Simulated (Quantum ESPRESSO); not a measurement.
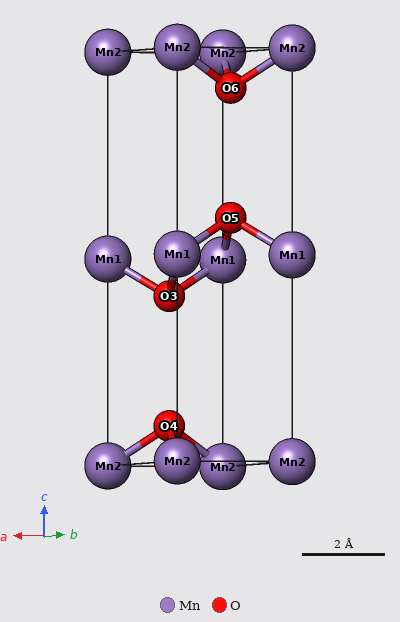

Fig. 1: The structure as given in the input (ball-and-stick view of the cell of the calculation, seen at an oblique angle; atoms are numbered from 1 in the order of the input). An atom can appear more than once, as a periodic image. Near neighbours in the periodic cell (some may lie outside the picture): Mn has 6 O at 1.90 Å; O has 3 Mn at 1.90 Å.

## Band-structure run, with input and output: MnO2 (part 1 of 3)

System: MnO2 (6 atoms in the cell).
Method: Kohn-Sham DFT of a periodic cell, LDA, GBRV 1.5 LDA, spin-polarised (Quantum ESPRESSO 7.5).

The structure derives from a Materials Project entry.

## Input file
```
&CONTROL
  calculation = 'scf'
  prefix = 'pwscf'
  outdir = './tmp'
  pseudo_dir = './pseudo'
  tprnfor = .true.
  tstress = .true.
  disk_io = 'low'
/
&SYSTEM
  ibrav = 0
  celldm(1) = 8
  nat = 6
  ntyp = 2
  ecutwfc = 45
  ecutrho = 360
  nbnd = 40
  occupations = 'smearing'
  smearing = 'fd'
  degauss = 0.00367493
  nspin = 2
  starting_magnetization(1) = 0.2667
  starting_magnetization(2) = 0
/
&ELECTRONS
  conv_thr = 1.2d-09
  electron_maxstep = 120
  mixing_beta = 0.3
/
ATOMIC_SPECIES
Mn    54.9380 mn_lda_v1.5.uspp.F.UPF
O     15.9990 o_lda_v1.2.uspp.F.UPF
CELL_PARAMETERS alat
  0.6743854842663   0.0000000000000   0.0000000000000
 -0.3371927421213   0.5840349613178   0.0000000000000
  0.0000000000000   0.0000000000000   2.4145367838728
ATOMIC_POSITIONS crystal
Mn     0.0000000000    0.0000000000    0.5000000000
Mn     0.0000000000    0.0000000000    0.0000000000
O      0.6666666667    0.3333333333    0.4068564500
O      0.6666666667    0.3333333333    0.0931435500
O      0.3333333333    0.6666666667    0.5931435500
O      0.3333333333    0.6666666667    0.9068564500
K_POINTS automatic
11 11 3 0 0 0
```

## File bands.in
```
&CONTROL
  calculation = 'bands'
  prefix = 'pwscf'
  outdir = './tmp'
  pseudo_dir = './pseudo'
  disk_io = 'low'
  verbosity = 'high'
/
&SYSTEM
  ibrav = 0
  celldm(1) = 8
  nat = 6
  ntyp = 2
  ecutwfc = 45
  ecutrho = 360
  nbnd = 40
  occupations = 'smearing'
  smearing = 'fd'
  degauss = 0.00367493
  nspin = 2
  starting_magnetization(1) = 0.2667
  starting_magnetization(2) = 0
/
&ELECTRONS
  conv_thr = 1d-08
  electron_maxstep = 120
  mixing_beta = 0.3
  diago_full_acc = .true.
  startingwfc = 'random'
/
ATOMIC_SPECIES
Mn    54.9380 mn_lda_v1.5.uspp.F.UPF
O     15.9990 o_lda_v1.2.uspp.F.UPF
CELL_PARAMETERS alat
  0.6743854842663   0.0000000000000   0.0000000000000
 -0.3371927421213   0.5840349613178   0.0000000000000
  0.0000000000000   0.0000000000000   2.4145367838728
ATOMIC_POSITIONS crystal
Mn     0.0000000000    0.0000000000    0.5000000000
Mn     0.0000000000    0.0000000000    0.0000000000
O      0.6666666667    0.3333333333    0.4068564500
O      0.6666666667    0.3333333333    0.0931435500
O      0.3333333333    0.6666666667    0.5931435500
O      0.3333333333    0.6666666667    0.9068564500
K_POINTS crystal
60
 0.0000000000  0.0000000000  0.0000000000 1
 0.0555555556  0.0000000000  0.0000000000 1
 0.1111111111  0.0000000000  0.0000000000 1
 0.1666666667  0.0000000000  0.0000000000 1
 0.2222222222  0.0000000000  0.0000000000 1
 0.2777777778  0.0000000000  0.0000000000 1
 0.3333333333  0.0000000000  0.0000000000 1
 0.3888888889  0.0000000000  0.0000000000 1
 0.4444444444  0.0000000000  0.0000000000 1
 0.5000000000  0.0000000000  0.0000000000 1
 0.4666666667  0.0666666667  0.0000000000 1
 0.4333333333  0.1333333333  0.0000000000 1
 0.4000000000  0.2000000000  0.0000000000 1
 0.3666666667  0.2666666667  0.0000000000 1
 0.3333333333  0.3333333333  0.0000000000 1
 0.3030303030  0.3030303030  0.0000000000 1
 0.2727272727  0.2727272727  0.0000000000 1
 0.2424242424  0.2424242424  0.0000000000 1
 0.2121212121  0.2121212121  0.0000000000 1
 0.1818181818  0.1818181818  0.0000000000 1
 0.1515151515  0.1515151515  0.0000000000 1
 0.1212121212  0.1212121212  0.0000000000 1
 0.0909090909  0.0909090909  0.0000000000 1
 0.0606060606  0.0606060606  0.0000000000 1
 0.0303030303  0.0303030303  0.0000000000 1
 0.0000000000  0.0000000000  0.0000000000 1
 0.0000000000  0.0000000000  0.5000000000 1
 0.0500000000  0.0000000000  0.5000000000 1
 0.1000000000  0.0000000000  0.5000000000 1
 0.1500000000  0.0000000000  0.5000000000 1
 0.2000000000  0.0000000000  0.5000000000 1
 0.2500000000  0.0000000000  0.5000000000 1
 0.3000000000  0.0000000000  0.5000000000 1
 0.3500000000  0.0000000000  0.5000000000 1
 0.4000000000  0.0000000000  0.5000000000 1
 0.4500000000  0.0000000000  0.5000000000 1
 0.5000000000  0.0000000000  0.5000000000 1
 0.4666666667  0.0666666667  0.5000000000 1
 0.4333333333  0.1333333333  0.5000000000 1
 0.4000000000  0.2000000000  0.5000000000 1
 0.3666666667  0.2666666667  0.5000000000 1
 0.3333333333  0.3333333333  0.5000000000 1
 0.3055555556  0.3055555556  0.5000000000 1
 0.2777777778  0.2777777778  0.5000000000 1
 0.2500000000  0.2500000000  0.5000000000 1
 0.2222222222  0.2222222222  0.5000000000 1
 0.1944444444  0.1944444444  0.5000000000 1
 0.1666666667  0.1666666667  0.5000000000 1
 0.1388888889  0.1388888889  0.5000000000 1
 0.1111111111  0.1111111111  0.5000000000 1
 0.0833333333  0.0833333333  0.5000000000 1
 0.0555555556  0.0555555556  0.5000000000 1
 0.0277777778  0.0277777778  0.5000000000 1
 0.0000000000  0.0000000000  0.5000000000 1
 0.5000000000  0.0000000000  0.5000000000 1
 0.5000000000  0.0000000000  0.2500000000 1
 0.5000000000  0.0000000000  0.0000000000 1
 0.3333333333  0.3333333333  0.0000000000 1
 0.3333333333  0.3333333333  0.2500000000 1
 0.3333333333  0.3333333333  0.5000000000 1
```

Launch command:
```bash
OMP_NUM_THREADS=1 mpirun -n 2 pw.x -nk 2 -in pw.in > pw.out
OMP_NUM_THREADS=1 mpirun -n 2 pw.x -nk 2 -in bands.in > bands.out
```

## The program's output
```
This program is part of the open-source Quantum ESPRESSO suite
     for quantum simulation of materials; please cite
         "P. Giannozzi et al., J. Phys.:Condens. Matter 21 395502 (2009);
         "P. Giannozzi et al., J. Phys.:Condens. Matter 29 465901 (2017);
         "P. Giannozzi et al., J. Chem. Phys. 152 154105 (2020);
          URL
     in publications or presentations arising from this work. More details at

     Message from routine setup:
     using ibrav=0 with symmetry is DISCOURAGED, use correct ibrav instead

     K-points division:     npool     =       2
     Subspace diagonalization in iterative solution of the eigenvalue problem:
     a serial algorithm will be used

     G-vector sticks info
     --------------------
     sticks:   dense  smooth     PW     G-vecs:    dense   smooth      PW
     Sum         733     361    109                56157    19907    3393

     Using Slab Decomposition

     bravais-lattice index     =            0
     lattice parameter (alat)  =       8.0000  a.u.
     unit-cell volume          =     486.9124 (a.u.)^3
     number of atoms/cell      =            6
     number of atomic types    =            2
     number of electrons       =        54.00
     number of Kohn-Sham states=           40
     kinetic-energy cutoff     =      45.0000  Ry
     charge density cutoff     =     360.0000  Ry
     scf convergence threshold =      1.2E-09
     mixing beta               =       0.3000
     number of iterations used =            8  plain     mixing
     Exchange-correlation= SLA  PZ   NOGX NOGC
                           (   1   1   0   0   0   0   0)

     celldm(1)=   8.000000  celldm(2)=   0.000000  celldm(3)=   0.000000
     celldm(4)=   0.000000  celldm(5)=   0.000000  celldm(6)=   0.000000

     crystal axes: (cart. coord. in units of alat)
               a(1) = (   0.674385   0.000000   0.000000 )
               a(2) = (  -0.337193   0.584035   0.000000 )
               a(3) = (   0.000000   0.000000   2.414537 )

     reciprocal axes: (cart. coord. in units 2 pi/alat)
               b(1) = (  1.482831  0.856113 -0.000000 )
               b(2) = (  0.000000  1.712226  0.000000 )
               b(3) = (  0.000000 -0.000000  0.414158 )

     PseudoPot. # 1 for Mn read from file:
     mn_lda_v1.5.uspp.F.UPF
     Pseudo is Ultrasoft + core correction, Zval = 15.0
     Generated by new atomic code, or converted to UPF format
     Using radial grid of  859 points,  6 beta functions with:
                l(1) =   0
                l(2) =   0
                l(3) =   1
                l(4) =   1
                l(5) =   2
                l(6) =   2
     Q(r) pseudized with  8 coefficients,  rinner =    0.950   0.950   0.950
                                                       0.950   0.950

     PseudoPot. # 2 for O  read from file:
     o_lda_v1.2.uspp.F.UPF
     Pseudo is Ultrasoft + core correction, Zval =  6.0
     Generated by new atomic code, or converted to UPF format
     Using radial grid of  737 points,  5 beta functions with:
                l(1) =   0
                l(2) =   0
                l(3) =   1
                l(4) =   1
                l(5) =   2
     Q(r) pseudized with  8 coefficients,  rinner =    0.900   0.900   0.900
                                                       0.900   0.900

     atomic species   valence    mass     pseudopotential
     Mn               15.00    54.93800     Mn( 1.00)
     O                 6.00    15.99900     O ( 1.00)

     Starting magnetic structure
     atomic species   magnetization
     Mn              0.267
     O               0.000

     24 Sym. Ops., with inversion, found (12 have fractional translation)

   Cartesian axes

     site n.     atom                  positions (alat units)
         1        Mn     tau(   1) = (   0.0000000   0.0000000   1.2072684  )
         2        Mn     tau(   2) = (   0.0000000   0.0000000   0.0000000  )
         3        O      tau(   3) = (   0.3371927   0.1946783   0.9823699  )
         4        O      tau(   4) = (   0.3371927   0.1946783   0.2248985  )
         5        O      tau(   5) = (  -0.0000000   0.3893566   1.4321669  )
         6        O      tau(   6) = (  -0.0000000   0.3893566   2.1896383  )

     number of k points=    32  Fermi-Dirac smearing, width (Ry)=  0.0037
                       cart. coord. in units 2pi/alat
        k(    1) = (   0.0000000   0.0000000   0.0000000), wk =   0.0027548
        k(    2) = (   0.0000000   0.0000000   0.1380527), wk =   0.0055096
        k(    3) = (   0.0000000   0.1556569   0.0000000), wk =   0.0165289
        k(    4) = (   0.0000000   0.1556569   0.1380527), wk =   0.0330579
        k(    5) = (   0.0000000   0.3113139   0.0000000), wk =   0.0165289
        k(    6) = (   0.0000000   0.3113139   0.1380527), wk =   0.0330579
        k(    7) = (   0.0000000   0.4669708   0.0000000), wk =   0.0165289
        k(    8) = (   0.0000000   0.4669708   0.1380527), wk =   0.0330579
        k(    9) = (   0.0000000   0.6226277   0.0000000), wk =   0.0165289
        k(   10) = (   0.0000000   0.6226277   0.1380527), wk =   0.0330579
        k(   11) = (   0.0000000   0.7782847   0.0000000), wk =   0.0165289
        k(   12) = (   0.0000000   0.7782847   0.1380527), wk =   0.0330579
        k(   13) = (   0.1348029   0.2334854   0.0000000), wk =   0.0165289
        k(   14) = (   0.1348029   0.2334854   0.1380527), wk =   0.0330579
        k(   15) = (   0.1348029   0.3891423   0.0000000), wk =   0.0330579
        k(   16) = (   0.1348029   0.3891423   0.1380527), wk =   0.0661157
        k(   17) = (   0.1348029   0.5447993   0.0000000), wk =   0.0330579
        k(   18) = (   0.1348029   0.5447993   0.1380527), wk =   0.0661157
        k(   19) = (   0.1348029   0.7004562   0.0000000), wk =   0.0330579
        k(   20) = (   0.1348029   0.7004562   0.1380527), wk =   0.0661157
        k(   21) = (   0.1348029   0.8561131   0.0000000), wk =   0.0165289
        k(   22) = (   0.1348029   0.8561131   0.1380527), wk =   0.0330579
        k(   23) = (   0.2696057   0.4669708   0.0000000), wk =   0.0165289
        k(   24) = (   0.2696057   0.4669708   0.1380527), wk =   0.0330579
        k(   25) = (   0.2696057   0.6226277   0.0000000), wk =   0.0330579
        k(   26) = (   0.2696057   0.6226277   0.1380527), wk =   0.0661157
        k(   27) = (   0.2696057   0.7782847   0.0000000), wk =   0.0330579
        k(   28) = (   0.2696057   0.7782847   0.1380527), wk =   0.0661157
        k(   29) = (   0.4044086   0.7004562   0.0000000), wk =   0.0165289
        k(   30) = (   0.4044086   0.7004562   0.1380527), wk =   0.0330579
        k(   31) = (   0.4044086   0.8561131   0.0000000), wk =   0.0165289
        k(   32) = (   0.4044086   0.8561131   0.1380527), wk =   0.0330579

     Dense  grid:    56157 G-vectors     FFT dimensions: (  36,  36, 120)

     Smooth grid:    19907 G-vectors     FFT dimensions: (  24,  24,  90)

     Check: negative core charge=   -0.000012
     Generating pointlists ...
     new r_m :   0.1855 (alat units)  1.4838 (a.u.) for type    1
     new r_m :   0.1855 (alat units)  1.4838 (a.u.) for type    2

     Initial potential from superposition of free atoms

     starting charge      52.9999, renormalised to      54.0000
     Starting wfcs are   42 randomized atomic wfcs

     Self-consistent Calculation

     iteration #  1     ecut=    45.00 Ry     beta= 0.30
     Davidson diagonalization with overlap
     ethr =  1.00E-02,  avg # of iterations =  5.8

     total energy              =    -550.43264387 Ry
     estimated scf accuracy    <       4.49780504 Ry

     total magnetization       =     6.00 Bohr mag/cell
     absolute magnetization    =     6.09 Bohr mag/cell

     iteration #  2     ecut=    45.00 Ry     beta= 0.30
     Davidson diagonalization with overlap
     ethr =  8.33E-03,  avg # of iterations =  2.0

     total energy              =    -550.73063431 Ry
     estimated scf accuracy    <       5.22965081 Ry

     total magnetization       =     4.97 Bohr mag/cell
     absolute magnetization    =     4.98 Bohr mag/cell

     iteration #  3     ecut=    45.00 Ry     beta= 0.30
     Davidson diagonalization with overlap
     ethr =  8.33E-03,  avg # of iterations =  1.2

     total energy              =    -551.53846552 Ry
     estimated scf accuracy    <       0.52025694 Ry

     total magnetization       =     6.00 Bohr mag/cell
     absolute magnetization    =     6.17 Bohr mag/cell

     iteration #  4     ecut=    45.00 Ry     beta= 0.30
     Davidson diagonalization with overlap
     ethr =  9.63E-04,  avg # of iterations =  1.8

     total energy              =    -551.62892745 Ry
     estimated scf accuracy    <       0.07450908 Ry

     total magnetization       =     6.00 Bohr mag/cell
     absolute magnetization    =     6.07 Bohr mag/cell

     iteration #  5     ecut=    45.00 Ry     beta= 0.30
     Davidson diagonalization with overlap
     ethr =  1.38E-04,  avg # of iterations =  1.9

     total energy              =    -551.63709148 Ry
     estimated scf accuracy    <       0.00256633 Ry

     total magnetization       =     6.00 Bohr mag/cell
     absolute magnetization    =     6.08 Bohr mag/cell

     iteration #  6     ecut=    45.00 Ry     beta= 0.30
     Davidson diagonalization with overlap
     ethr =  4.75E-06,  avg # of iterations =  5.0

     total energy              =    -551.63679095 Ry
     estimated scf accuracy    <       0.00417651 Ry

     total magnetization       =     6.00 Bohr mag/cell
     absolute magnetization    =     6.07 Bohr mag/cell

     iteration #  7     ecut=    45.00 Ry     beta= 0.30
     Davidson diagonalization with overlap
     ethr =  4.75E-06,  avg # of iterations =  1.5

     total energy              =    -551.63705264 Ry
     estimated scf accuracy    <       0.00028980 Ry

     total magnetization       =     6.00 Bohr mag/cell
     absolute magnetization    =     6.07 Bohr mag/cell

     iteration #  8     ecut=    45.00 Ry     beta= 0.30
     Davidson diagonalization with overlap
     ethr =  5.37E-07,  avg # of iterations =  1.5

     total energy              =    -551.63708212 Ry
     estimated scf accuracy    <       0.00004018 Ry

     total magnetization       =     6.00 Bohr mag/cell
     absolute magnetization    =     6.06 Bohr mag/cell

     iteration #  9     ecut=    45.00 Ry     beta= 0.30
     Davidson diagonalization with overlap
     ethr =  7.44E-08,  avg # of iterations =  1.1

     total energy              =    -551.63707251 Ry
     estimated scf accuracy    <       0.00004943 Ry

     total magnetization       =     6.00 Bohr mag/cell
     absolute magnetization    =     6.06 Bohr mag/cell

     iteration # 10     ecut=    45.00 Ry     beta= 0.30
     Davidson diagonalization with overlap
     ethr =  7.44E-08,  avg # of iterations =  1.5

     total energy              =    -551.63708103 Ry
     estimated scf accuracy    <       0.00000129 Ry

     total magnetization       =     6.00 Bohr mag/cell
     absolute magnetization    =     6.06 Bohr mag/cell

     iteration # 11     ecut=    45.00 Ry     beta= 0.30
     Davidson diagonalization with overlap
     ethr =  2.39E-09,  avg # of iterations =  1.5

     total energy              =    -551.63708124 Ry
     estimated scf accuracy    <       0.00000015 Ry

     total magnetization       =     6.00 Bohr mag/cell
     absolute magnetization    =     6.06 Bohr mag/cell

     iteration # 12     ecut=    45.00 Ry     beta= 0.30
     Davidson diagonalization with overlap
     ethr =  2.76E-10,  avg # of iterations =  2.0

     total energy              =    -551.63708128 Ry
     estimated scf accuracy    <       0.00000013 Ry

     total magnetization       =     6.00 Bohr mag/cell
     absolute magnetization    =     6.06 Bohr mag/cell

     iteration # 13     ecut=    45.00 Ry     beta= 0.30
     Davidson diagonalization with overlap
     ethr =  2.45E-10,  avg # of iterations =  1.4

     total energy              =    -551.63708131 Ry
     estimated scf accuracy    <          1.4E-09 Ry
```

Cost: the LDA band structure behind this (6 atoms in its input) needed 3.1 min on 2 MPI ranks of Arm Neoverse V1. The host was shared with other jobs.
